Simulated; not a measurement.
# The hydrogen on a lattice site H_F in K2TiF6 (P-3m1) at charge 0, part 2 of 2

How does the lattice of K2TiF6 (P-3m1) respond to H_F at charge 0, and which states lie at the filling edge? The model is a cell of 54 host atoms with 1 F taken out and 1 H put in.

Plane-wave PAW DFT, PBEsol; relaxation and single points of a defect supercell.

So far: Starting point; Relaxation, PBEsol.

### 3. Single point

Level of this step: plane-wave PAW DFT, PBEsol; single point of a neutral defect supercell on the structure relaxed with PBEsol.

The relaxed structure is kept and the sampling changed to a 2×2×2 shifted mesh. This run also reports how far each state near the gap is spread.

The sampling is now a 2×2×2 shifted mesh.

q0.point/input.yaml reads:

```yaml
crystal:
  checkpoint: "../q0.relax.run"
  host: checkpoint
basis:
  ecutwfc: 420
  xc_grid: 2
hamiltonian:
  xc: pbesol
kpoints:
  mp_grid: { grid: [2, 2, 2], shift: [0.5, 0.5, 0.5] }
scf:
  occupations: { method: fermi_dirac, width: 0.01 }
  max_iter: 60
output:
  forces: true
  eigenvalues: true
  charged_corrections:
    epsilon: [2.35, 2.35, 2.3]
    static_epsilon: [9.46, 9.46, 10.69]
    defect_position: [0.666667, 0.490405, 0.387277]
  eigenstates: { localisation: true }
  populations: true
  band_densities: [{ bands: [v1, v1] }, { bands: [c1, c1] }]
  write_density: true
  write_potential: true
  volumetric_format: npy
  elf: true
checkpoint:
  read: "../q0.relax.run"
  write: "../q0.point.run"
  compress: false
  write_wavefunctions: false
  write_every: 100000
```

The run is started by

```sh
$ dft run input.yaml --threads 4 --pin off --max-ram 7536MiB --backend cpu --events-out ev --progress --plain --runs-dir out
```

Numbers of over 12 decimals in the logs are rounded to 6 here.

Log:

```text
[...]
crystal.checkpoint: the structure is that of <dir>, a `relax` run, at its step 6: its result, under pbesol at a charge of 0 e; 54 atoms read, 0 with a starting moment; crystal.structure_sha256 for this input is
[...]
Crystal: 54 atoms, lattice volume = 785.695 Å³
Basis set: ecut = 420 eV, 15427 PW (Γ), exchange–correlation on 144×144×128 points (8 copies of the dense FFT grid, shifted against one another)
Bands: 267, of which v1, the nominal top of the filled ones, is band 213 counted from 1 (212 counted from 0)
Symmetry: 1 space group operations
[...]
k-points: 4 of 8 (time reversal used)
[...]
SCF iter   4: F=-61140.984076 eV  HF=-61140.984076 eV  |F-HF|=4.41e-9  |Δ(HF+E_count)|=   1.76e-7  Δρ=1.97e-6  dr2=3.99e-8  ethr=2.35e-11  ⟨swp⟩=9.0  Hψ=6173  notcnv=0
SCF 1 converged in 4 iterations: F = -61140.984076 eV  dr2 = 3.99e-8
[...]
SCF converged after 4 iterations
Free energy (F): -61140.984076 eV
[...]
Internal energy: -61140.984076 eV  (E = F + TS)
E sigma→0 (E₀):  -61140.984076 eV
Fermi energy:    5.151782 eV
[...]
--- Forces (eV/Å), atoms counted from 1 ---
  atom   1  K     -0.00149189     0.00194260    -0.00409833
  atom   2  K     -0.00167941    -0.00049098    -0.00085051
  [... 3 atoms left out ...]
  atom   6  K     -0.00137371     0.00234603    -0.00393980
  [... 5 atoms left out ...]
  atom  12  F     -0.00010750    -0.00144761     0.00312305
  [... 2 atoms left out ...]
  atom  15  H      0.00031602    -0.00471572     0.00877040
  [... 1 atom left out ...]
  atom  17  F      0.00167756    -0.00139911     0.00128677
  [... 5 atoms left out ...]
  atom  23  F      0.01044373     0.00882641    -0.00251401
  [... 12 atoms left out ...]
  atom  36  Ti    -0.00102857     0.00009463     0.01344415
  [... 11 atoms left out ...]
  atom  48  F     -0.00461370    -0.01186274    -0.00185168
  [... 1 atom left out ...]
  atom  50  F      0.00811316     0.01047472    -0.00000959
  [... 4 atoms left out ...]
  max |Σ_I F_I| component: 4.22e-5 eV/Å
--- Band table (eV) ---
[...]
[... further k-points left out ...]
--- Löwdin populations: 54 sites ---
  site symbol       q [e]
     0      K      8.1833
     1      K      8.1830
  [... 3 atoms left out ...]
     5      K      8.1819
  [... 5 atoms left out ...]
    11      F      7.4916
  [... 2 atoms left out ...]
    14      H      1.3592
  [... 1 atom left out ...]
    16      F      7.4911
  [... 5 atoms left out ...]
    22      F      7.4944
  [... 12 atoms left out ...]
    35     Ti     10.5738
  [... 11 atoms left out ...]
    47      F      7.4854
  [... 1 atom left out ...]
    49      F      7.4852
  [... 4 atoms left out ...]
  spilling = 0.002993 (of n_electrons = 426.000000)
--- Band densities, each state counted as filled ---
  window                                       electrons  max residual (eV)  cut levels
  bands: [v1, v1]                               2.000000             2.5e-9           0
  bands: [c1, c1]                               2.000000             1.7e-4           0
```

Elapsed: 47 s, on 4 threads of Arm Neoverse V2, shared host; peak memory 3.8 GiB; 3.1 min of CPU time.

Under PBEsol at a 2×2×2 shifted mesh the largest force component on this structure is 0.02 eV/Å.

States next to the filling edge at the first k-point, on the run's own zero (eigenstates.tsv). The participation number counts the atoms that a state is spread over, of 54; bands count from 0.

```
spin  band  energy (eV)  occupation  participation  largest share on  share
both   207        1.446        2.00           27.9               F53   0.07
both   208        1.457        2.00           29.4               F51   0.05
both   209        1.494        2.00           24.1               F42   0.09
both   210        1.501        2.00           28.6               F23   0.06
both   211        1.511        2.00           27.0               F25   0.06
both   212        3.752        2.00            2.2               H15   0.66
both   213        6.562        0.00            7.0               Ti8   0.22
both   214        6.564        0.00            7.7               Ti8   0.20
both   215        6.567        0.00            6.2               Ti9   0.24
both   216        6.580        0.00            6.6              Ti34   0.26
both   217        6.582        0.00            6.4              Ti34   0.28
```

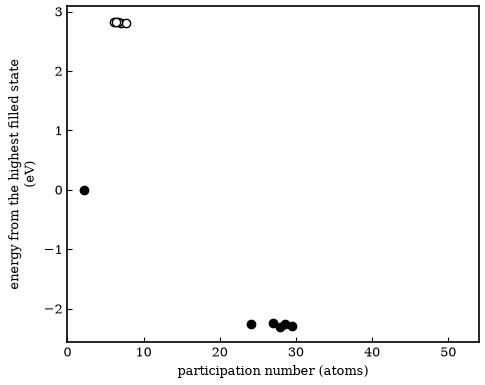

States next to the filling edge at the first k-point: energy against spread. Filled marks are occupied, open marks empty.

Under PBEsol at the first k-point of a 2×2×2 shifted mesh, the highest filled state is spread over 2 of 54 atoms, and the lowest empty one, 2.81 eV above it, is spread over 7 of 54 atoms.

Valence electrons by atom (Löwdin), nearest atoms first, with the excess over far atoms of the same element, which can also hold differences between inequivalent host sites (the log counts sites from 0):

```
atom  distance from the centre (Å)  electrons  excess
 H15                          0.11      1.359       -
Ti36                          1.89     10.574   0.115
 F50                          2.53      7.485  -0.011
 F48                          2.54      7.485  -0.011
 F17                          2.66      7.491  -0.005
 F12                          2.67      7.492  -0.004
  K6                          2.82      8.182   0.006
  K1                          2.87      8.183   0.008
```

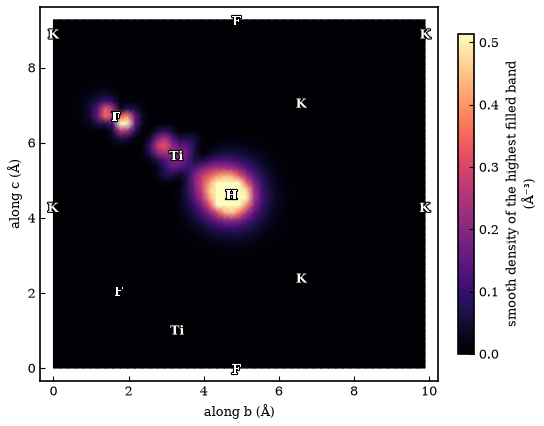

Smooth density of the highest filled band in the bc plane at fractional x = 0.667, through the centre, with atoms of K and Ti and H and F within 0.45 Å of it.

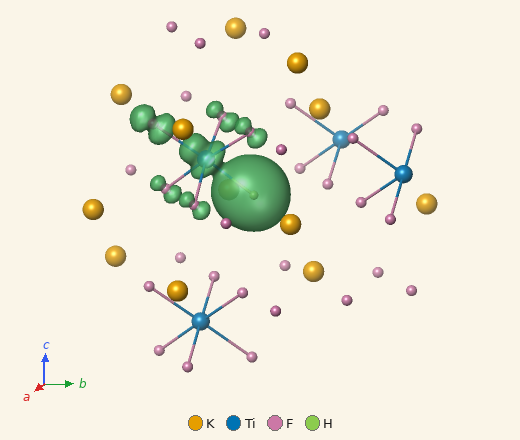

Surface of smooth density of the highest filled band = 0.057 Å⁻³, which holds about 70 % of the integral of its size. Atoms within 5.5 Å of the centre are drawn.

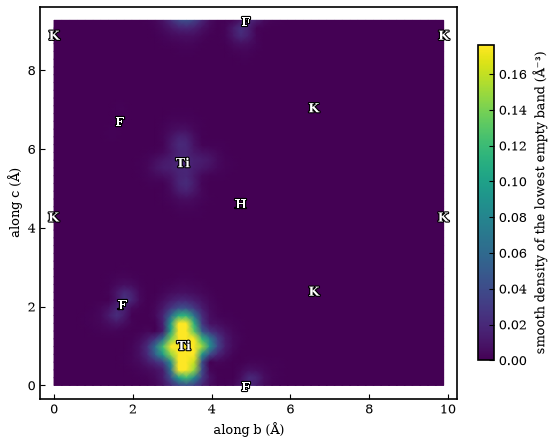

Smooth density of the lowest empty band in the bc plane at fractional x = 0.667, through the centre, with atoms of K and Ti and H and F within 0.45 Å of it.

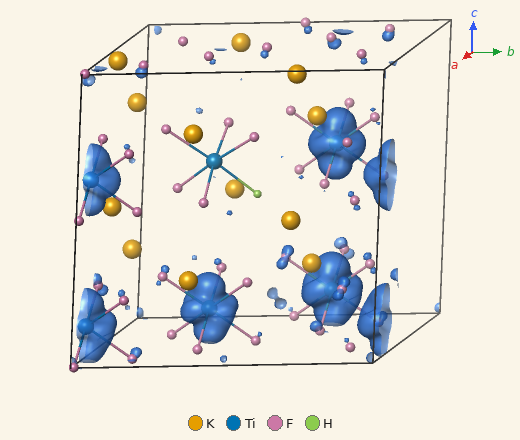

Surface of smooth density of the lowest empty band = 0.023 Å⁻³, which holds about 70 % of the integral of its size. Bonds to atoms that aren't drawn are left out.

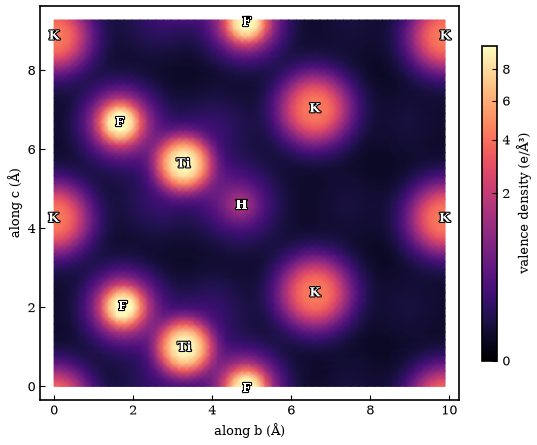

Valence density in the bc plane at fractional x = 0.667, through the centre, with atoms of K and Ti and H and F within 0.45 Å of it. It is the smooth field of the valence electrons, not physical close to the nuclei. The colour scale is stretched toward low values.

From the caveats of place-levels on the PBEsol run of this state at a 2×2×2 shifted mesh, each cut to its opening words:

- charge 0: its displacements don't fall off away from the defect: farther atoms stand 0.02 Å off the host's places

### 4. Results

```json
{
  "charge": "0",
  "total moment": "none, the run has no spin polarisation",
  "energy gained in the first finished relaxation of this state as set up": "0.68 eV, from the randomly displaced start",
  "largest displacement from the ideal sites": "0.11 Å",
  "neighbours of H15": "Ti 1.79, F 2.51, F 2.51, F 2.56, F 2.57, K 2.87, K 2.90, K 2.90 Å",
  "move of H15 off its site": "0.11 Å",
  "highest filled state at the first k-point": "spread over 2 of 54 atoms",
  "lowest empty state at the first k-point": "2.81 eV above it, spread over 7 of 54 atoms"
}
```

What this shows: At charge 0 the cell relaxes by 0.68 eV from its start (a figure that depends in part on that start) in its first finished relaxation; after the last one (PBEsol) atoms stand up to 0.11 Å from the ideal sites; at the first k-point the highest filled state is spread over 2 of 54 atoms and the lowest empty one lies 2.81 eV above it. place-levels (PBEsol) holds charge 0 at 0 μB, and puts (+1/0) at 3.23 eV and (0/−1) at 5.01 eV (with band filling) above the valence top, with a gap of 5.01 eV. The energy fell by 0.683 eV from the randomly displaced start; against the sites as typed, H15 ends farthest off, by 0.11 Å, once the mean shift is taken out. What this leaves open: PBEsol makes the gap too small and tends to spread out bound carriers.

[Logs are printed without paths, hosts, clocks, repeated set-up lines and the standing remarks that a program may print on its own settings, such as how far it seeks lower states.]

[Hosts, paths, dates, database ids (printed as entryN), source tags and the programs' standing remarks are cut or masked in the printed files.]

[A defect's name tells the site on which it was built; relaxed atoms can leave that site.]

[For some hosts the program warned that the k-mesh of the response run may be too coarse for force constants and the static dielectric constant; such warnings are not shown here.]
